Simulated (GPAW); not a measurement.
## How PbO2 (Plattnerite) absorbs and reflects light

Aim: the dielectric function of PbO2 (Plattnerite), and the optical constants that follow from it.

Method: DFT, PBE, plane-wave PAW (GPAW data sets), scalar-relativistic, RPA, optical limit, in GPAW 26.7.0.

### 1. Starting point

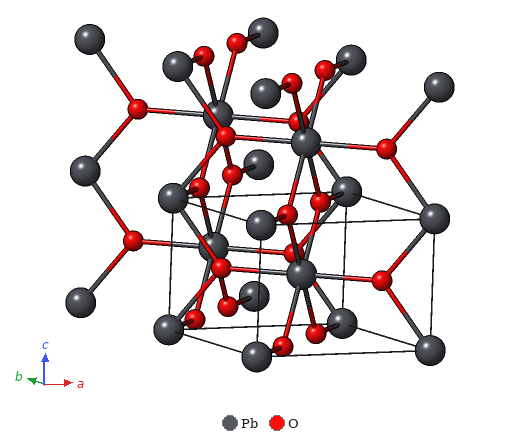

Start, viewed slightly off an axis; lead dark grey, oxygen red. 1×2×2 cells are drawn. Some periodic images of atoms are drawn too.

As a file:

```xyz
6
Lattice="4.9577 0.0000 0.0000 0.0000 4.9577 0.0000 0.0000 0.0000 3.3879" Properties=species:S:1:pos:R:3 pbc="T T T"
Pb    2.4788    2.4788    1.6940
Pb    0.0000    0.0000    0.0000
O     4.0019    0.9558    1.6940
O     3.4347    3.4347    0.0000
O     0.9558    4.0019    1.6940
O     1.5230    1.5230    0.0000
```

### 2. Bands for the response

The response needs many more empty bands than the density does.

This step: DFT, PBE, plane-wave PAW (GPAW data sets), scalar-relativistic, bands at fixed density (GPAW 26.7.0).

nscf.py reads:

```python
from ase.dft.bandgap import bandgap
from gpaw import GPAW, FermiDirac

calc = GPAW('gs.gpw').fixed_density(kpts={'size': (6, 6, 9), 'gamma': True}, nbands=92, convergence={'bands': 86},
                                    occupations=FermiDirac(0.05), txt='nscf.txt')
print('gap (eV)', bandgap(calc, output=None)[0])
print('direct gap (eV)', bandgap(calc, direct=True, output=None)[0])
print('top band over the Fermi level (eV)', min(calc.get_eigenvalues(kpt=k)[85] for k in range(len(calc.get_ibz_k_points()))) - calc.get_fermi_level())
calc.write('full.gpw', mode='all')
```

Run with:

```
OMP_NUM_THREADS=1 python nscf.py
```

Numbers of over 12 decimals in the logs are rounded to 6 here.

Output:

```text
Diagonalizing LCAO Hamiltonian
Converting LCAO to pw mode
convergence criteria:
- Maximum integral of absolute [eigenst]ate change: 4e-08 eV^2 / valence electron
maximum number of iterations: 150

SCF iterations
|iter     |      energy | eigst |  dens |
|iter:   1||             | +3.61 |       |
|iter:   2||             | +2.45 |       |
|iter:   3||             | +1.54 |       |
|iter:   4||             | +0.61 |       |
|iter:   5||             | -0.14 |       |
|iter:   6||             | -0.83 |       |
|iter:   7||             | -1.41 |       |
|iter:   8||             | -2.05 |       |
|iter:   9||             | -2.63 |       |
|iter:  10||             | -3.24 |       |
|iter:  11||             | -3.81 |       |
|iter:  12||             | -4.41 |       |
|iter:  13||             | -4.96 |       |
|iter:  14||             | -5.55 |       |
|iter:  15||             | -6.10 |       |
|iter:  16||             | -6.65 |       |
|iter:  17||             | -7.05 |       |
|iter:  18||             | -7.44c|       |
SCF steps: 18
  __  _  _
 | _ |_)|_||  |
 |__||  | ||/\| - 26.7.0

Versions:
  Python: 3.12.14
  ASE:    3.29.0
  Numpy:  2.5.5
  Scipy:  1.18.1
  Libxc:  7.0.0

Input parameters:
  mode=PW(ecut=500.0),
  convergence={'bands': 86},
  gpts=array([27, 27, 18]),
  kpts=MonkhorstPack(size=(6, 6, 9), gamma=True),
  maxiter=150,
  nbands=92,
  occupations=Occupations(name='fermi-dirac', width=0.05, fixmagmom=False),
  parallel={},
  xc=XC(name='PBE')

--- standard output ---
gap (eV) 0.085954
direct gap (eV) 0.204947
top band over the Fermi level (eV) 41.159206
```

The job ended after 6.9 min (1 thread of Arm Neoverse V2, shared host; peak memory 0.41 GiB).

### 3. Dielectric function, RPA

Transitions between filled and empty bands, summed over the zone, give the optical response, so mesh, band count and broadening shape it.

The induced potential is part of this response.

This step: DFT, PBE, plane-wave PAW (GPAW data sets), scalar-relativistic, RPA, optical limit (GPAW 26.7.0).

df.py reads:

```python
from gpaw.response.df import DielectricFunction

df = DielectricFunction('full.gpw', frequencies={'type': 'nonlinear', 'domega0': 0.03, 'omega2': 8},
                        ecut=50,
                        eta=0.15,
                        nbands=86,
                        rate=0.05,
                        txt='df.txt')
for direction in ['x', 'z']:
    df.get_dielectric_function(xc='RPA', direction=direction, filename=f'df_{direction}.csv')
```

Run with:

```
OMP_NUM_THREADS=1 python df.py
```

Output:

```text
Using integrator: PointIntegrator
NonLinearFrequencyDescriptor(from 0.000 to 62.602 eV, 493 points)
Nonperiodic BCs:  [False False False]
Using integrator: PointIntegrator
NonLinearFrequencyDescriptor(from 0.000 to 62.602 eV, 493 points)
Nonperiodic BCs:  [False False False]
Using integrator: PointIntegrator

Calculating chi0 body with:
    Ground state adapter containing:
    Number of spins: 1
    Number of kpoints: 324
    Number of irreducible kpoints: 65
    Number of completely occupied states: 22
    Number of partially occupied states: 27

    Linear response parametrization:
    q_c: [0.0, 0.0, 0.0]
    Number of frequency points: 493
    Planewave cutoff: 50.0
    Number of bands: 86
    Number of planewaves: 67
    Broadening (eta): 0.15

Integrating chi0 body.

Symmetries of q_c:
    Direct symmetries (Uq -> q): 8
    Indirect symmetries (TUq -> q): 0
In total 8 allowed symmetries.

65 groups of equivalent kpoints. 79.938272% reduction.

Integral kind: spectral function

Calculating chi0 optical extensions with:
    Ground state adapter containing:
    Number of spins: 1
    Number of kpoints: 324
    Number of irreducible kpoints: 65
    Number of completely occupied states: 22
    Number of partially occupied states: 27

    Linear response parametrization:
    Number of frequency points: 493
    Planewave cutoff: 50.0
    Number of bands: 86
    Number of planewaves: 67
    Broadening (eta): 0.15
Integrating chi0 head and wings.

Symmetries of q_c:
    Direct symmetries (Uq -> q): 8
    Indirect symmetries (TUq -> q): 0
In total 8 allowed symmetries.

65 groups of equivalent kpoints. 79.938272% reduction.

Integral kind: spectral function wings

Calculating drude chi0 with:
    Number of frequency points:493
    Plasma frequency decay rate: 0.05 eV

    Ground state adapter containing:
    Number of spins: 1
    Number of kpoints: 324
    Number of irreducible kpoints: 65
    Number of completely occupied states: 22
    Number of partially occupied states: 27

Symmetries of q_c:
    Direct symmetries (Uq -> q): 8
    Indirect symmetries (TUq -> q): 0
In total 8 allowed symmetries.

65 groups of equivalent kpoints. 79.938272% reduction.

Integral kind: intraband
Plasma frequency:
[[1.33-0.j   0.  +0.02j 0.  +0.j  ]
 [0.  +0.02j 1.33-0.j   0.  +0.j  ]
 [0.  +0.j   0.  +0.j   0.94+0.j  ]]
```

Elapsed: 63 s, on 1 thread; peak memory 0.35 GiB.

The Im ε has structure finer than the step of the table below, so its rows give means over 0.5 eV, whole bins alone (the curve runs from 0.305 to 14.0 eV). Peaks (eV: height): E ∥ x 0.75: 4.88, 1.21: 4.27, 2.28: 3.23, 4.29: 6.09, 8.15: 4.05, 13.69: 2.56; E ∥ z 0.75: 2.36, 2.02: 5.04, 3.59: 4.81, 4.84: 4.92, 7.44: 8.58, 12.18: 2.73.

Sum at mesh points, not converged in k. Im ε against photon energy; means over each step:

```tsv
photon energy (eV)	E ∥ x	E ∥ z
1.0	3.67	1.76
1.5	2.82	2.78
2.0	2.52	3.87
2.5	2.64	2.99
3.0	2.27	3.51
3.5	3.48	4.03
4.0	5.02	4.21
4.5	5.53	4.60
5.0	4.11	4.45
5.5	2.86	4.31
6.0	2.69	3.96
6.5	2.80	4.63
7.0	2.79	6.38
7.5	3.45	8.18
8.0	3.77	5.95
8.5	3.48	4.19
9.0	2.71	3.42
9.5	2.08	2.19
10.0	2.24	1.93
10.5	2.01	1.73
11.0	1.96	1.79
11.5	1.75	2.08
12.0	1.79	2.50
12.5	1.94	2.21
13.0	2.34	1.70
13.5	2.43	1.52
```

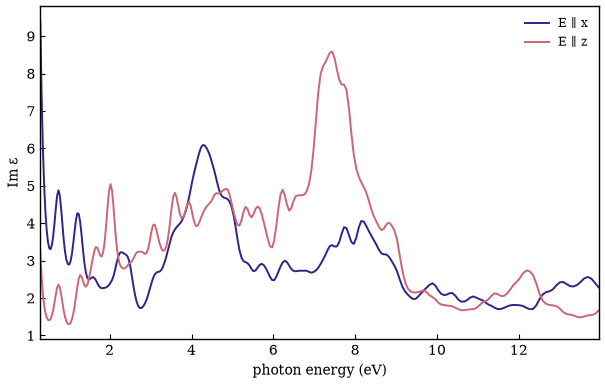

Im ε, plotted against photon energy.

Values under 1 per cm are given as 1; sum at mesh points, not converged in k. The absorption coefficient by photon energy:

```tsv
photon energy (eV)	E ∥ x (1/cm)	E ∥ z (1/cm)
1	64090	24623
2	1.0e5	1.8e5
3	1.4e5	2.1e5
4	4.0e5	3.7e5
5	6.4e5	5.3e5
6	4.5e5	4.7e5
7	5.4e5	8.4e5
8	8.3e5	1.5e6
9	1.0e6	1.5e6
10	9.0e5	1.1e6
11	8.8e5	8.6e5
12	8.5e5	1.2e6
13	1.1e6	1.2e6
```

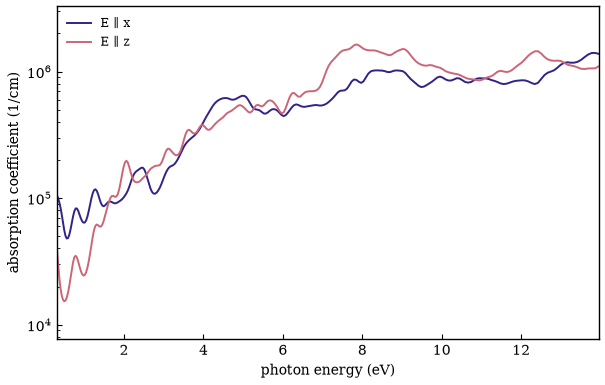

Absorption coefficient against photon energy.

The Im ε, E ∥ x has structure finer than the step of the table below, so its rows give means over 1 eV, whole bins alone (the curve runs from 0.305 to 14.0 eV). Peaks (eV: height): without local fields 0.7: 5.00, 1.2: 4.32, 2.3: 3.21, 4.3: 6.42, 7.7: 3.71, 8.2: 3.88, 13.7: 3.04; with local fields 0.7: 4.88, 1.2: 4.27, 2.3: 3.23, 4.3: 6.09, 8.1: 4.05, 13.7: 2.56.

Sum at mesh points, not converged in k. The Im ε, E ∥ x by photon energy; means over each step:

```tsv
photon energy (eV)	without local fields	with local fields
1	3.66	3.60
2	2.72	2.67
3	2.48	2.45
4	5.20	4.96
5	4.11	4.06
6	2.79	2.77
7	2.93	2.91
8	3.53	3.71
9	2.73	2.68
10	2.30	2.18
11	2.04	1.91
12	2.01	1.77
13	2.81	2.28
```

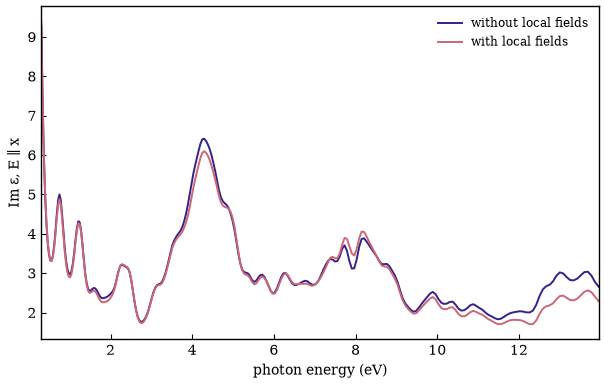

Im ε, E ∥ x against photon energy.

The reflectivity at normal incidence has structure finer than the step of the table below, so its rows give means over 1 eV, whole bins alone (the curve runs from 0.305 to 14.0 eV). Peaks (eV: height): E ∥ x 0.7: 23.6, 1.2: 22.2, 2.2: 19.8, 4.3: 27.2, 8.3: 22.3, 10.0: 14.9; E ∥ z 2.0: 26.3, 3.6: 24.7, 7.9: 41.0, 9.1: 40.2, 12.4: 24.1.

Sum at mesh points, not converged in k. Reflectivity at normal incidence against photon energy; means over each step:

```tsv
photon energy (eV)	E ∥ x (%)	E ∥ z (%)
1	19.7	21.7
2	18.0	22.9
3	18.3	21.9
4	24.6	22.7
5	21.2	22.1
6	14.5	21.1
7	15.2	28.5
8	20.1	37.9
9	18.3	34.8
10	13.3	22.0
11	11.5	13.1
12	9.65	17.6
13	13.1	17.9
```

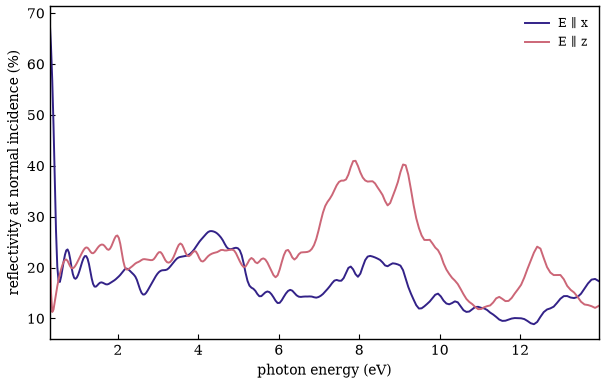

Reflectivity at normal incidence against photon energy.

The loss function −Im 1/ε at q → 0 has structure finer than the step of the table below, so its rows give means over 1 eV, whole bins alone (the curve runs from 0.305 to 14.0 eV). Peaks (eV: height): E ∥ x 0.5: 0.262, 1.3: 0.130, 5.2: 0.272, 9.3: 0.442, 11.4: 0.437; E ∥ z 0.3: 0.323, 10.5: 0.577, 13.4: 0.648.

Sum at mesh points, not converged in k. The loss function −Im 1/ε at q → 0 by energy loss; means over each step:

```tsv
energy loss (eV)	E ∥ x	E ∥ z
1	0.115	0.0359
2	0.0856	0.0631
3	0.0729	0.0702
4	0.0997	0.0956
5	0.215	0.124
6	0.220	0.127
7	0.197	0.106
8	0.220	0.166
9	0.364	0.287
10	0.384	0.507
11	0.418	0.491
12	0.381	0.390
13	0.338	0.585
```

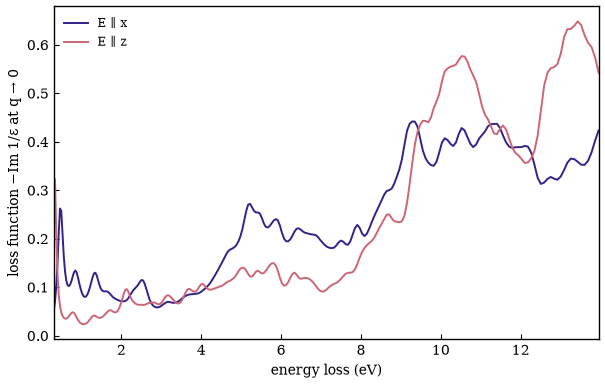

Loss function −Im 1/ε at q → 0, plotted against energy loss.

From ε follow the optical constants at some laser and lamp lines:

```tsv
wavelength (nm)	n x	k x	R (%) x	1/α x	n z	k z	R (%) z	1/α z
1550	2.22	1.022	22.2	121 nm	2.57	0.424	20.4	291 nm
1064	2.46	0.812	22.1	104 nm	2.85	0.342	23.6	247 nm
800	2.22	0.571	17.0	111 nm	2.85	0.499	24.3	128 nm
633	2.33	0.498	17.8	101 nm	2.84	0.802	26.2	63 nm
450	2.23	0.389	15.7	92 nm	2.55	0.636	21.5	56 nm
308	2.54	1.016	25.1	24 nm	2.34	0.903	21.8	27 nm
248	1.71	1.269	23.6	16 nm	2.14	1.038	21.7	19 nm
```

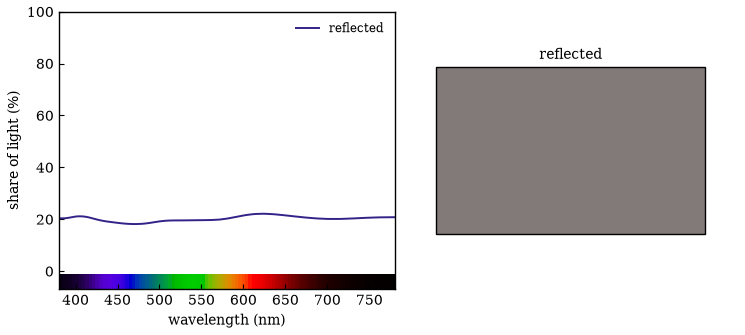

Light reflected across the visible range, with the colour that it makes of daylight (sRGB).

In reflection the computed colour is grey: x = 0.325, y = 0.334, luminous reflectivity 20 %.

### 4. Summary of results

**Reading.** At this level (PBE, RPA) PbO2 is a semimetal or has a tiny gap, with few carriers whose number hangs on mesh and smearing,. The mesh is too coarse to trust the carriers' weight, the reflectivity or the colour to better than tens of per cent. In reflection the computed colour is grey: x = 0.325, y = 0.334, luminous reflectivity 20 %. The carriers' damping of 0.05 eV is typed, not computed; it shapes the response at the lowest energies. Spin-orbit coupling is left out although heavy atoms are present. The gap is so small that the smearing puts carriers across it; at a true gap they would be absent, and excitons are missing too. In this version of GPAW the matrix elements of the optical limit are incomplete, which can lower ε − 1 by up to a tenth where first-row anions or d states rule, and shift it by more in d metals. GPAW's carrier term has the form −ωp²/(ω + i·rate)², which damps like twice the rate and fails at low energy, so the curves leave the lowest energies out. The sum runs over mesh points 0.21 Å⁻¹ apart with no interpolation, so peaks are partly noise of the mesh, and the Drude plasma energy, a sum over the Fermi surface, isn't converged.

[Machine, clock and banner lines and Python warnings are left out of the logs.]

[Logs are printed without paths, hosts, clocks, repeated set-up lines and the standing remarks that a program may print on its own settings, such as how far it seeks lower states.]

[Hosts, paths, dates, database ids (printed as entryN), source tags and the programs' standing remarks are cut or masked in the printed files.]
